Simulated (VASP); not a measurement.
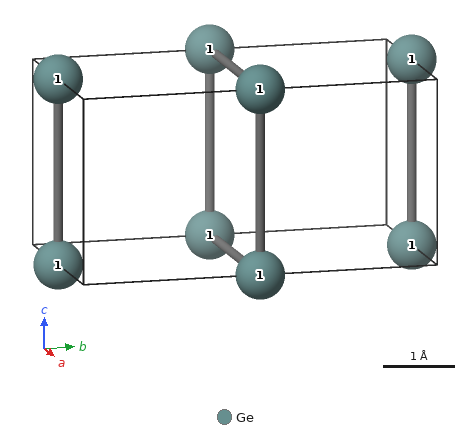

**Figure 1.** The input geometry (ball-and-stick view of the cell 2 times as large as that of the calculation, set on its symmetry axes, seen slightly off an axis; atoms are numbered from 1 in the order of the input).

Run report: Ge, single-point calculation

Ge (Cmmm, 1 atom in the cell), computed with Kohn-Sham DFT of a periodic cell, PBE, VASP PAW PBE potentials, recommended, no spin polarisation (VASP 6.6.1).

The structure derives from a Materials Project entry. It belongs to a series of runs on one base structure; here: grid = ENCUT=550 k=13x13x12 ISMEAR=0 SIGMA=0.05 PREC=Accurate EDIFF=1e-07 LREAL=False ADDGRID=False LASPH=True.

**INCAR**
```
PREC = Accurate ; ENCUT = 550
EDIFF = 1E-7 ; ISMEAR = 0
SIGMA = 0.05 ; LREAL = F
LASPH = T ; NELM = 100
ALGO = Normal ; ISIF = 2
LWAVE = F ; LCHARG = F
GGA = PE ; NBANDS = 13
ADDGRID = F
```

**KPOINTS**
```
Automatic mesh
0
Gamma
  13 13 12
```

**POSCAR**
```
Ge
1.0
    1.3971490000     -2.6005160000      0.0000000000
    1.3971490000      2.6005160000      0.0000000000
    0.0000000000      0.0000000000      2.6982310000
Ge
1
Direct
    0.5000000000      0.5000000000      0.0000000000
```

Launched with:
```bash
cat potpaw_PBE.64/Ge_d/POTCAR > POTCAR
mpirun -np 1 vasp_std > vasp.out
```

**OSZICAR**
```
N       E                     dE             d eps       ncg     rms          rms(c)
DAV:   1     0.639932263745E+02    0.63993E+02   -0.73386E+03  9577   0.304E+03
DAV:   2     0.143769413474E+01   -0.62556E+02   -0.59681E+02  9536   0.419E+02
DAV:   3    -0.419467267448E+01   -0.56324E+01   -0.56083E+01 10238   0.727E+01
DAV:   4    -0.427623222741E+01   -0.81560E-01   -0.81542E-01 10178   0.948E+00
DAV:   5    -0.427708712861E+01   -0.85490E-03   -0.85489E-03 10378   0.108E+00    0.131E+00
DAV:   6    -0.427061981174E+01    0.64673E-02   -0.66827E-03 11192   0.185E+00    0.744E-01
DAV:   7    -0.426837162455E+01    0.22482E-02   -0.53171E-03 11704   0.140E+00    0.731E-02
DAV:   8    -0.426831094052E+01    0.60684E-04   -0.65803E-04 10838   0.576E-01    0.255E-02
DAV:   9    -0.426831284610E+01   -0.19056E-05   -0.16140E-05 11806   0.685E-02    0.972E-03
DAV:  10    -0.426831244384E+01    0.40226E-06   -0.82197E-07 10159   0.141E-02    0.120E-03
DAV:  11    -0.426831225741E+01    0.18643E-06   -0.13802E-07  9011   0.661E-03    0.208E-04
DAV:  12    -0.426831224057E+01    0.16838E-07   -0.11383E-08  5214   0.139E-03
   1 F= -.42683122E+01 E0= -.42679430E+01  d E =-.738471E-03
```

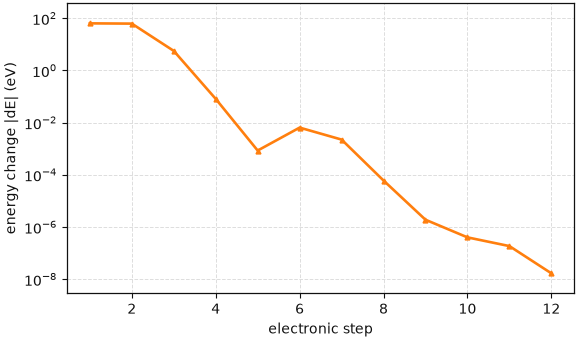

**Figure 2.** Convergence of the self-consistent field: energy change |dE| against the electronic step. It takes 12 electronic steps. The density is held fixed in the first few steps, and dE rises again when its update begins.

**Parts of OUTCAR**
```
PREC = Accurate
   ENCUT = 550
   EDIFF = 1E-7
   ISMEAR = 0
   LREAL = F
   LASPH = T
   NELM = 100
   ISIF = 2
   GGA = PE

 Found    343 irreducible k-points:

 Following reciprocal coordinates:
            Coordinates               Weight
  0.000000  0.000000  0.000000      1.000000
  0.076923  0.000000  0.000000      4.000000
  0.153846  0.000000  0.000000      4.000000
  0.230769  0.000000  0.000000      4.000000
  0.307692  0.000000  0.000000      4.000000
  0.384615 -0.000000  0.000000      4.000000
   k-points           NKPTS =    343   k-points in BZ     NKDIM =    343   number of bands    NBANDS=     13
   number of dos      NEDOS =    301   number of ions     NIONS =      1
   total plane-waves  NPLWV =  13824
   dimension x,y,z NGX =    24 NGY =   24 NGZ =   24
   dimension x,y,z NGXF=    48 NGYF=   48 NGZF=   48
   ions per type =               1
   NGX,Y,Z   is equivalent  to a cutoff of  13.52, 13.52, 14.79 a.u.
   NGXF,Y,Z  is equivalent  to a cutoff of  27.03, 27.03, 29.57 a.u.
 SYSTEM =  unknown system
   PREC   = accura    normal or accurate (medium, high low for compatibility)
   ISTART =      0    job   : 0-new  1-cont  2-samecut
   ICHARG =      2    charge: 1-file 2-atom 10-const
   ISPIN  =      1    spin polarized calculation?
   LNONCOLLINEAR =      F non collinear calculations
   LSORBIT =      F    spin-orbit coupling
   LASPH  =      T    aspherical Exc in radial PAW
   ENCUT  =  550.0 eV  40.42 Ry    6.36 a.u.   5.65  5.65  5.16*2*pi/ulx,y,z
   NELM   =    100;   NELMIN=  2; NELMDL= -5     # of ELM steps
   EDIFF  = 0.1E-06   stopping-criterion for ELM
   LREAL  =      F    real-space projection
   EDIFFG = 0.1E-05   stopping-criterion for IOM
   NSW    =      0    number of steps for IOM
   IBRION =     -1    ionic relax: 0-MD 1-quasi-New 2-CG
   NFREE  =      0    steps in history (QN), initial steepest desc. (CG)
   ISIF   =      2    stress and relaxation
   ISYM   =      2    0-nonsym 1-usesym 2-fastsym
   POTIM  = 0.5000    time-step for ionic-motion
   TEBEG  =    0.0;   TEEND  =   0.0 temperature during run
   PSTRESS=    0.0 pullay stress
   NELECT =      14.0000    total number of electrons
   NUPDOWN=      -1.0000    fix difference up-down
   EMIN   =  10.00;   EMAX   =-10.00  energy-range for DOS
   EFERMI =   0.00;   METHOD = LEGACY
   ISMEAR =     0;   SIGMA  =   0.05  broadening in eV -4-tet -1-fermi 0-gaus
   EFERMI_NEDOS =   21; number of points for ismear=-14 and -15
   IALGO  =     38    algorithm
   IMIX   =      4    mixing-type and parameters
     AMIX     =   0.40;   BMIX     =  1.00
     AMIX_MAG =   1.60;   BMIX_MAG =  1.00
  volume/ion in A,a.u.               =      19.61       132.31
  Fermi-wavevector in a.u.,A,eV,Ry     =   1.463234  2.765111 29.130796  2.141053
  Thomas-Fermi vector in A             =   2.579353
   LORBIT       =      0    0 simple, 1 ext, 2 COOP (PROOUT), +10 PAW based schemes
   GGA     = PE    functional components
   LHFCALC =     F    Hartree Fock is set to
   AEXX    =    0.0000 exact exchange contribution
   IVDW    =     0    specifies the selected vdW correction
   LEPSILON=     F    determine dielectric tensor
   LRPA    =     F    only Hartree local field effects (RPA)
 non-spin polarized calculation
 Gauss-broadening in eV      SIGMA  =   0.05
  energy-cutoff  :      550.00
  volume of cell :       19.61
 maximum number of plane-waves:       592
   NGX = 11   NGY = 11   NGZ = 11

 number of electron      14.0000008 magnetization

 Free energy of the ion-electron system (eV)
  ---------------------------------------------------
  ext. energy  EPLUGINS =         0.00000000
  ---------------------------------------------------
  free energy    TOTEN  =        -4.26831224 eV

  energy without entropy =       -4.26757377  energy(sigma->0) =       -4.26794301

 E-fermi :   6.2161     XC(G=0): -11.0377     alpha+bet :-12.0261

 val. band max:        6.2155527775   @ k =  -0.4615   0.3077   0.5000
 cond. band min:       6.2290398422   @ k =  -0.3077   0.2308   0.1667
 fundamental gap:      0.0134870646
 Fermi energy:         6.2161307432

 k-point     1 :       0.0000    0.0000    0.0000
  band No.  band energies     occupation
      1     -18.5206      2.00000
      2     -18.4660      2.00000
      3     -18.4155      2.00000
      4     -18.3100      2.00000
      5     -18.2911      2.00000
      6      -6.6448      2.00000
      7      12.8824      0.00000
      8      13.3547      0.00000
      9      14.8615      0.00000
     10      16.3764      0.00000
     11      18.7115      0.00000
     12      21.0928      0.00000
     13      21.2230      0.00000

 k-point     2 :       0.0769    0.0000    0.0000
  band No.  band energies     occupation
      1     -18.5164      2.00000
      2     -18.4597      2.00000
      3     -18.4163      2.00000
      4     -18.3109      2.00000
      5     -18.2939      2.00000
      6      -6.5012      2.00000
      7      12.7440      0.00000
      8      13.0222      0.00000
      9      13.6187      0.00000
     10      16.7567      0.00000
     11      18.6224      0.00000
     12      19.9039      0.00000
     13      22.0645      0.00000

 k-point     3 :       0.1538    0.0000    0.0000
  band No.  band energies     occupation
      1     -18.5063      2.00000
      2     -18.4452      2.00000
      3     -18.4143      2.00000
      4     -18.3139      2.00000
      5     -18.3014      2.00000
      6      -6.0707      2.00000
      7      10.6452      0.00000
      8      12.2568      0.00000
      9      13.4354      0.00000
     10      16.6303      0.00000
     11      17.8277      0.00000
     12      21.2488      0.00000
     13      24.1513      0.00000

 k-point     4 :       0.2308    0.0000    0.0000
  band No.  band energies     occupation
      1     -18.4967      2.00000
      2     -18.4367      2.00000
      3     -18.3949      2.00000
      4     -18.3206      2.00000
      5     -18.3093      2.00000
      6      -5.3553      2.00000
      7       7.9914      0.00000
      8      11.2809      0.00000
      9      14.1005      0.00000
     10      15.5363      0.00000
     11      18.3621      0.00000
     12      23.3312      0.00000
     13      26.5431      0.00000

 k-point     5 :       0.3077    0.0000    0.0000
  band No.  band energies     occupation
      1     -18.4939      2.00000
      2     -18.4310      2.00000
      3     -18.3640      2.00000
      4     -18.3313      2.00000
      5     -18.3141      2.00000
      6      -4.3643      2.00000
      7       5.4212      2.00000
      8      10.5077      0.00000
      9      14.6270      0.00000
     10      14.9675      0.00000
     11      19.2781      0.00000
     12      25.5553      0.00000
     13      26.4411      0.00000

 k-point     6 :       0.3846   -0.0000    0.0000
  band No.  band energies     occupation
      1     -18.4969      2.00000
      2     -18.4234      2.00000
      3     -18.3412      2.00000
      4     -18.3363      2.00000
      5     -18.3170      2.00000
      6      -3.1338      2.00000
      7       3.1013      2.00000
      8       9.9718      0.00000
      9      14.0217      0.00000
     10      15.9161      0.00000
     11      20.4632      0.00000
     12      24.4571      0.00000
     13      25.3540      0.00000

 [... further k-points ...]

------------------------ aborting loop because EDIFF is reached ----------------------------------------

  FORCE on cell =-STRESS in cart. coord.  units (eV):
  Direction    XX          YY          ZZ          XY          YZ          ZX
  --------------------------------------------------------------------------------------
  -------------------------------------------------------------------------------------
  Total        0.1704045     -0.2531341     -0.0639592      0.0000000      0.0000000      0.0000000
  in kB       13.9245180    -20.6847315     -5.2263921      0.0000000      0.0000000      0.0000000
  external PRESSURE =      -3.9955352 kB  Pullay stress =       0.0000000 kB

 VOLUME and BASIS-vectors are now :
 -----------------------------------------------------------------------------
  energy-cutoff  :      550.00
  volume of cell :       19.61
      direct lattice vectors                 reciprocal lattice vectors
     1.397149000 -2.600516000  0.000000000     0.357871637 -0.192269534  0.000000000
     1.397149000  2.600516000  0.000000000     0.357871637  0.192269534  0.000000000
     0.000000000  0.000000000  2.698231000     0.000000000  0.000000000  0.370613191

 POSITION                                       TOTAL-FORCE (eV/Angst)
 -----------------------------------------------------------------------------------
      1.39715      0.00000      0.00000        -0.000000      0.000000      0.000000
 -----------------------------------------------------------------------------------
    total drift:                               -0.000000     -0.000000     -0.000000

  FREE ENERGIE OF THE ION-ELECTRON SYSTEM (eV)
  ---------------------------------------------------
  free  energy   TOTEN  =        -4.2683122406 eV

  energy  without entropy=       -4.2675737699  energy(sigma->0) =       -4.26794301
```

**CONTCAR**
```
Ge
   1.00000000000000
     1.3971490000000000   -2.6005159999999998    0.0000000000000000
     1.3971490000000000    2.6005159999999998    0.0000000000000000
     0.0000000000000000    0.0000000000000000    2.6982309999999998
  Ge
     1
Direct
     0.5000000000000000    0.5000000000000000    0.0000000000000000

  0.00000000E+00  0.00000000E+00  0.00000000E+00
```

**Results in brief**

- outcome: converged
- space group (tolerance 0.01 Å): Cmmm (65)
- electrons treated: 14
- free energy: −4.2683 eV
- Fermi energy: 6.216 eV
- gap on the k-point mesh: none (metallic)
- pressure: −0.40 GPa
- largest force (length of the vector): under 0.001 eV/Å
- hardware: 1 thread of Intel Xeon (Granite Rapids), 176 GiB of memory available, shared host
- wall time: 22 s
- peak memory: 0.21 GiB

**Notes**

Settings chosen away from the usual ones: grid = ENCUT=550 k=13x13x12 ISMEAR=0 SIGMA=0.05 PREC=Accurate EDIFF=1e-07 LREAL=False ADDGRID=False LASPH=True. The settings depart from the standard set-up of this series, which can bear on the numbers.
